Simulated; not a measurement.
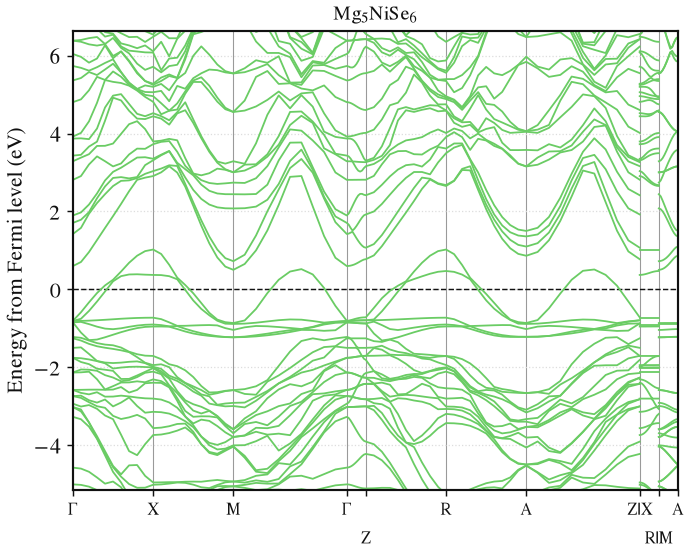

Band structure. Energies are counted from the Fermi level.

Q: Which Bravais lattice do the labels of the path belong to?

A: A primitive tetragonal lattice: the path Γ–X–M–Γ–Z–R–A–Z|X–R|M–A runs through the special points of its Brillouin zone.

The material is Mg₅NiSe₆, space group P4/mmm (No. 123), 12 atoms in the cell; a = 3.85 Å, b = 3.85 Å, c = 16.17 Å, α = 90.00°, β = 90.00°, γ = 90.00°.

DFT PBE, scalar-relativistic, plane waves, PAW, no spin polarisation, 10×10×4 k mesh, 420 eV cutoff, Gaussian smearing of 0.1 eV.

Q: Is there a gap at the Fermi level?

A: A metal: 2 bands cross the Fermi level along this path.

Q: On which lines of the path do bands cross the Fermi level?

A: Bands cross the Fermi level on Γ–X, X–M, M–Γ, Z–R, R–A and A–Z, and not on Γ–Z, X–R and M–A.

Q: Which levels at M lie nearest to the Fermi level?

A: At M the nearest levels lie 0.86 eV below and 0.50 eV above the Fermi level.

The run has no spin polarisation, so a magnetic state may lie lower. The structure is an invented one, so it need not be a known or stable phase.

The PBE single point behind this (12 atoms in its input) took 9 min of wall time on one thread of Intel Xeon at 2.5 GHz (Skylake/Cascade Lake), with a peak memory of 1.8 GiB. The host was shared, so the time is rough. The program was a development build.
